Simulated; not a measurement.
**GaNa+ (quartet): one geometry, many settings at distance Ga1–Na2 = 7.573 Å**

Aim: run GaNa+ (quartet) at one geometry under a spread of methods and options, and see what each costs and gives.

Computed with an electronic-structure code, Gaussian basis. Level: the settings change from run to run.

48 further runs of the same task are left out: 15 for a known fault of the program, 29 that didn't finish, 4 set aside as unsound or not needed. Runs told in other sessions of the task aren't counted.

### Step 1. The geometry

The geometry derives from a PBE0/def2-TZVP stationary point (not a proven minimum). One bond is set to the value named and the two fragments are kept rigid. No spin-orbit coupling is included. The filled d shell of Ga may be among the frozen orbitals whatever the setting's name suggests.

2 atoms, charge 1, spin multiplicity 4.

Atoms are counted from 1 here; the program's logs count them from 0.

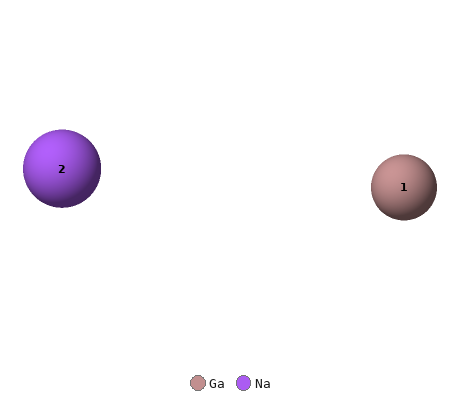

The geometry (gallium pink, sodium purple); atoms are numbered from 1 in the order of the file.

### Step 2. BCCD on ROHF/def2-SVPD

Contents of in.yaml:

```yaml
crystal:
  periodic: [false, false, false]
  atoms:
    - {symbol: Ga, position_ang: [0.000000, 0.000000, 0.000000]}
    - {symbol: Na, position_ang: [0.000000, 0.000000, 7.573000]}
basis:
  gaussian: {orbitals: def2-SVPD}
total_charge: 1
magnetization: {spin_polarized: false, initial_magnetization: 3}
correlation: {method: bccd, electrons: outside_noble_gas, diis_vectors: 1}
```

The run is started by

```console
dft run in.yaml --threads 1 --pin off --events-out ev --progress --plain --max-ram 2393MiB
```

Output, cut to the lines that bear on the results:

```text
Functional definition: HF
  name "HF"
  cite "Fock, Z. Phys. 61, 126 (1930) doi:10.1007/BF01340294"
  parent pbe
[...]
520 factors; integrals over basis functions are off by at most 2.3e-4 eV
[...]
mean field -56721.48240550 eV, -2084.4760312004 hartree, gradient 9.0e-7 eV, S^2 3.750000; 11 other end points of the search recorded, 0 dependent functions left out
[...]
determinant -56721.48240550 eV, -2084.4760312004 hartree, with singles and doubles -56721.77158278 eV, -2084.4866582694 hartree
determinant -56721.40378495 eV, -2084.4731419486 hartree, with singles and doubles -56721.69491435 eV, -2084.4838407567 hartree
determinant -56719.52503820 eV, -2084.4040992790 hartree, with singles and doubles -56719.62479762 eV, -2084.4077653701 hartree
determinant -56719.52023008 eV, -2084.4039225839 hartree, with singles and doubles -56719.61829178 eV, -2084.4075262848 hartree
determinant -56721.48240550 eV, -2084.4760312004 hartree, with singles and doubles -56721.77582682 eV, -2084.4868142350 hartree
determinant -56721.40378495 eV, -2084.4731419486 hartree, with singles and doubles -56721.69703789 eV, -2084.4839187953 hartree
19 core orbitals not correlated: weight in the atoms' cores, before any rotation towards them, 1.000 or more for the frozen orbitals, at most 0.000 for the correlated occupied ones
reference -56721.48240550 eV, -2084.4760312004 hartree; 3, 0 occupied and 34, 37 virtual orbitals, 520 factors
second order -0.18941062 eV of doubles, -0.00000077 eV of singles
cycle   1  -0.29341696 eV  change    4.4e-6 eV  update   1.2e-4
[...]
cycle   4  -0.29341904 eV  change   -1.5e-6 eV  update   1.7e-6
Total energy: -56721.77582453 eV, -2084.4868141511 hartree
```

It took 4.4 s on 1 thread of Arm Neoverse V1, shared host.

From the report: correlation -0.2934 eV; largest double amplitude 0.04.

### Step 3. CCSDT on UHF/def2-TZVP

Contents of in.yaml:

```yaml
crystal:
  periodic: [false, false, false]
  atoms:
    - {symbol: Ga, position_ang: [0.000000, 0.000000, 0.000000]}
    - {symbol: Na, position_ang: [0.000000, 0.000000, 7.573000]}
basis:
  gaussian: {orbitals: def2-TZVP}
total_charge: 1
magnetization: {spin_polarized: true, initial_magnetization: 3}
correlation: {method: ccsdt, electrons: outside_noble_gas}
scf: {omitted_lower_state_checks: [cluster_reference]}
```

The command is unchanged.

Output, cut to the lines that bear on the results:

```text
Functional definition: HF
  name "HF"
  cite "Fock, Z. Phys. 61, 126 (1930) doi:10.1007/BF01340294"
  parent pbe
[...]
899 factors; integrals over basis functions are off by at most 2.1e-7 eV
[...]
mean field -56729.80296740 eV, -2084.7818062103 hartree, gradient 1.9e-6 eV, S^2 3.752352; 9 other end points of the search recorded, 0 dependent functions left out
19 core orbitals not correlated: weight in the atoms' cores, before any rotation towards them, 1.000 or more for the frozen orbitals, at most 0.000 for the correlated occupied ones
reference -56729.80296740 eV, -2084.7818062103 hartree; 3, 0 occupied and 58, 61 virtual orbitals, 899 factors
second order -0.21914086 eV of doubles, -0.00000000 eV of singles
cycle   1  -0.28851508 eV  change   -6.9e-2 eV  update   2.7e-2
[...]
cycle  11  -0.33121553 eV  change    1.9e-8 eV  update   1.2e-7
Total energy: -56730.13418293 eV, -2084.7939781566 hartree
Checks for a lower state left out: cluster_reference
```

Wall time 12 s (1 thread of Arm Neoverse V1, shared host); peak memory 0.4 GiB.

From the report: ⟨S²⟩ of the determinant 3.752 (pure quartet: 3.75); correlation -0.3312 eV; T1 0.003; largest double amplitude 0.06.

### Step 4. CCSDT(Q) on ROHF/aug-cc-pVDZ

Contents of in.yaml:

```yaml
crystal:
  periodic: [false, false, false]
  atoms:
    - {symbol: Ga, position_ang: [0.000000, 0.000000, 0.000000]}
    - {symbol: Na, position_ang: [0.000000, 0.000000, 7.573000]}
basis:
  gaussian: {orbitals: aug-cc-pVDZ}
total_charge: 1
magnetization: {spin_polarized: false, initial_magnetization: 3}
correlation: {method: ccsdt_q, electrons: outside_noble_gas}
scf: {lower_state_search: light}
```

Launched as before.

Output, cut to the lines that bear on the results:

```text
Functional definition: HF
  name "HF"
  cite "Fock, Z. Phys. 61, 126 (1930) doi:10.1007/BF01340294"
  parent pbe
[...]
1105 factors; integrals over basis functions are off by at most 2.0e-7 eV
[...]
mean field -56728.92626588 eV, -2084.7495880239 hartree, gradient 1.2e-6 eV, S^2 3.750000; 12 other end points of the search recorded, 0 dependent functions left out
[...]
determinant -56728.92626588 eV, -2084.7495880239 hartree, with singles and doubles -56729.21355813 eV, -2084.7601458193 hartree
determinant -56728.84789763 eV, -2084.7467080437 hartree, with singles and doubles -56729.13680514 eV, -2084.7573251989 hartree
determinant -56727.06794621 eV, -2084.6812960355 hartree, with singles and doubles -56727.16509960 eV, -2084.6848663567 hartree
determinant -56727.06233671 eV, -2084.6810898902 hartree, with singles and doubles -56727.15758489 eV, -2084.6845901965 hartree
determinant -56728.92626588 eV, -2084.7495880239 hartree, with singles and doubles -56729.21786612 eV, -2084.7603041351 hartree
determinant -56728.84789763 eV, -2084.7467080437 hartree, with singles and doubles -56729.13887341 eV, -2084.7574012065 hartree
19 core orbitals not correlated: weight in the atoms' cores, before any rotation towards them, 1.000 or more for the frozen orbitals, at most 0.000 for the correlated occupied ones
reference -56728.92626588 eV, -2084.7495880239 hartree; 3, 0 occupied and 41, 44 virtual orbitals, 1105 factors
second order -0.18568141 eV of doubles, -0.00000065 eV of singles
cycle   1  -0.25206653 eV  change   -6.6e-2 eV  update   2.8e-2
[...]
cycle  11  -0.29302298 eV  change    1.4e-8 eV  update   3.0e-7
perturbative correction 0.00000000 eV, 0.0000000000 hartree
Total energy: -56729.21928887 eV, -2084.7603564199 hartree
```

It took 18 s on 1 thread of Arm Neoverse V1, shared host.

From the report: correlation -0.2930 eV; T1 0.004; largest double amplitude 0.03.

### Step 5. CCSD on ROHF/def2-TZVP

Contents of in.yaml:

```yaml
crystal:
  periodic: [false, false, false]
  atoms:
    - {symbol: Ga, position_ang: [0.000000, 0.000000, 0.000000]}
    - {symbol: Na, position_ang: [0.000000, 0.000000, 7.573000]}
basis:
  gaussian: {orbitals: def2-TZVP}
total_charge: 1
magnetization: {spin_polarized: false, initial_magnetization: 3}
correlation: {method: ccsd, electrons: outside_noble_gas}
accuracy: high
```

Launched as before.

Output, cut to the lines that bear on the results:

```text
Functional definition: HF
  name "HF"
  cite "Fock, Z. Phys. 61, 126 (1930) doi:10.1007/BF01340294"
  parent pbe
[...]
984 factors; integrals over basis functions are off by at most 4.1e-9 eV
[...]
mean field -56729.76007762 eV, -2084.7802300402 hartree, gradient 3.9e-8 eV, S^2 3.750000; 12 other end points of the search recorded, 0 dependent functions left out
[...]
determinant -56729.76007762 eV, -2084.7802300402 hartree, with singles and doubles -56730.08303073 eV, -2084.7920983480 hartree
determinant -56729.68437497 eV, -2084.7774480191 hartree, with singles and doubles -56730.00951941 eV, -2084.7893968566 hartree
determinant -56727.88691167 eV, -2084.7113924611 hartree, with singles and doubles -56727.99634690 eV, -2084.7154141318 hartree
determinant -56727.88195913 eV, -2084.7112104585 hartree, with singles and doubles -56727.98968986 eV, -2084.7151694899 hartree
determinant -56729.76007762 eV, -2084.7802300402 hartree, with singles and doubles -56730.09011882 eV, -2084.7923588304 hartree
determinant -56729.68437497 eV, -2084.7774480191 hartree, with singles and doubles -56730.01468699 eV, -2084.7895867619 hartree
19 core orbitals not correlated: weight in the atoms' cores, before any rotation towards them, 1.000 or more for the frozen orbitals, at most 0.000 for the correlated occupied ones
reference -56729.76007762 eV, -2084.7802300402 hartree; 3, 0 occupied and 58, 61 virtual orbitals, 984 factors
second order -0.22062492 eV of doubles, -0.00000080 eV of singles
cycle   1  -0.33004082 eV  change    3.7e-7 eV  update   2.4e-6
[...]
cycle  10  -0.33004040 eV  change   5.7e-11 eV  update  2.3e-10
Total energy: -56730.09011802 eV, -2084.7923588011 hartree
```

It took 14 s on 1 thread of Arm Neoverse V1, shared host.

From the report: correlation -0.3300 eV; T1 0.003; largest double amplitude 0.06.

### Step 6. BCCD(T) on UHF/cc-pVDZ

Contents of in.yaml:

```yaml
crystal:
  periodic: [false, false, false]
  atoms:
    - {symbol: Ga, position_ang: [0.000000, 0.000000, 0.000000]}
    - {symbol: Na, position_ang: [0.000000, 0.000000, 7.573000]}
basis:
  gaussian: {orbitals: cc-pVDZ}
total_charge: 1
magnetization: {spin_polarized: true, initial_magnetization: 3}
correlation: {method: bccd_t, electrons: valence}
output: {forces: true}
```

The command is unchanged.

Output, cut to the lines that bear on the results:

```text
Functional definition: HF
  name "HF"
  cite "Fock, Z. Phys. 61, 126 (1930) doi:10.1007/BF01340294"
  parent pbe
[...]
491 factors; integrals over basis functions are off by at most 1.8e-4 eV
[...]
mean field -56728.93501527 eV, -2084.7499095580 hartree, gradient 9.7e-7 eV, S^2 3.751758; 11 other end points of the search recorded, 0 dependent functions left out
determinant -56728.93501527 eV, -2084.7499095580 hartree, with singles and doubles -56729.60181741 eV, -2084.7744140846 hartree
determinant -56728.86262430 eV, -2084.7472492389 hartree, with singles and doubles -56729.52987383 eV, -2084.7717702068 hartree
determinant -56727.05888808 eV, -2084.6809631553 hartree, with singles and doubles -56727.51432141 eV, -2084.6977000217 hartree
determinant -56727.05470118 eV, -2084.6808092898 hartree, with singles and doubles -56727.50868685 eV, -2084.6974929553 hartree
[...]
determinant -56728.86262430 eV, -2084.7472492389 hartree, with singles and doubles -56729.53839129 eV, -2084.7720832177 hartree
10 core orbitals not correlated: weight in the atoms' cores, before any rotation towards them, 1.000 or more for the frozen orbitals, at most 0.000 for the correlated occupied ones
reference -56728.93501527 eV, -2084.7499095580 hartree; 12, 9 occupied and 23, 26 virtual orbitals, 491 factors
second order -0.55630767 eV of doubles, -0.00000000 eV of singles
cycle   1  -0.67319549 eV  change    2.2e-3 eV  update   1.1e-3
[...]
cycle   9  -0.67259091 eV  change   -1.0e-8 eV  update   2.2e-8
perturbative correction -0.02781335 eV, -0.0010221216 hartree
[...]
Total energy: -56729.63541953 eV, -2084.7756489398 hartree
Atom 0 at     0.000000     0.000000     0.000000 Å, force    -0.000000    -0.000000     0.017778 eV/Å
Atom 1 at     0.000000     0.000000     7.573000 Å, force     0.000000     0.000000    -0.017778 eV/Å
Dipole moment:    -0.000000    -0.000000     5.507569 e Å
```

Run time: 12 s. Hardware: 1 thread of Arm Neoverse V1, shared host.

From the report: ⟨S²⟩ of the determinant 3.752 (pure quartet: 3.75); correlation -0.7004 eV; largest double amplitude 0.06.

### Step 7. HF (ROHF)/def2-SVPD

Contents of in.yaml:

```yaml
crystal:
  periodic: [false, false, false]
  atoms:
    - {symbol: Ga, position_ang: [0.000000, 0.000000, 0.000000]}
    - {symbol: Na, position_ang: [0.000000, 0.000000, 7.573000]}
basis:
  gaussian: {orbitals: def2-SVPD}
total_charge: 1
magnetization: {spin_polarized: false, initial_magnetization: 3}
hamiltonian: {xc: hf}
output: {forces: true, orbitals: {seedname: orbitals}}
```

The command is unchanged.

Output, cut to the lines that bear on the results:

```text
Functional definition: HF
  name "HF"
  cite "Fock, Z. Phys. 61, 126 (1930) doi:10.1007/BF01340294"
  parent pbe
[...]
520 factors; integrals over basis functions are off by at most 2.3e-4 eV
[...]
mean field -56721.48240550 eV, -2084.4760312004 hartree, gradient 4.9e-6 eV, S^2 3.750000; 4 other end points of the search recorded, 0 dependent functions left out
[...]
reference -56721.48240550 eV, -2084.4760312004 hartree; 22, 19 occupied and 34, 37 virtual orbitals, 520 factors
Total energy: -56721.48240550 eV, -2084.4760312004 hartree
Atom 0 at     0.000000     0.000000     0.000000 Å, force    -0.000000     0.000000     0.022626 eV/Å
Atom 1 at     0.000000     0.000000     7.573000 Å, force     0.000000    -0.000000    -0.022626 eV/Å
Dipole moment:     0.000000    -0.000000     5.427403 e Å
```

Wall time 1.4 s (1 thread of Arm Neoverse V1, shared host).

### Step 8. All runs side by side

```tsv
level	correlated	functions	energy (eV)	time
BCCD on ROHF/def2-SVPD	outside noble gas	56	-56721.7758	4.4 s
CCSDT on UHF/def2-TZVP	outside noble gas	80	-56730.1342	12 s
CCSDT(Q) on ROHF/aug-cc-pVDZ	outside noble gas	63	-56729.2193	18 s
CCSD on ROHF/def2-TZVP	outside noble gas	80	-56730.0901	14 s
BCCD(T) on UHF/cc-pVDZ	valence	45	-56729.6354	12 s
HF (ROHF)/def2-SVPD		56	-56721.4824	1.4 s
```

### Step 9. Outcome

| quantity | value |
| --- | --- |
| runs | 6 |
| quickest | HF (ROHF)/def2-SVPD, 1.4 s |
| slowest | CCSDT(Q) on ROHF/aug-cc-pVDZ, 18 s |

What this shows: Total energies in different bases, with other cores or another treatment of relativity can't be set against each other. «valence» and «outside noble gas» are the program's key words; the logs give how many orbitals each freezes, and for Ga to Kr the 3d shell needn't follow the word's plain sense. CCSDT(Q) on ROHF/aug-cc-pVDZ took 13 times as long as HF (ROHF)/def2-SVPD; the jobs differ in more than the method.
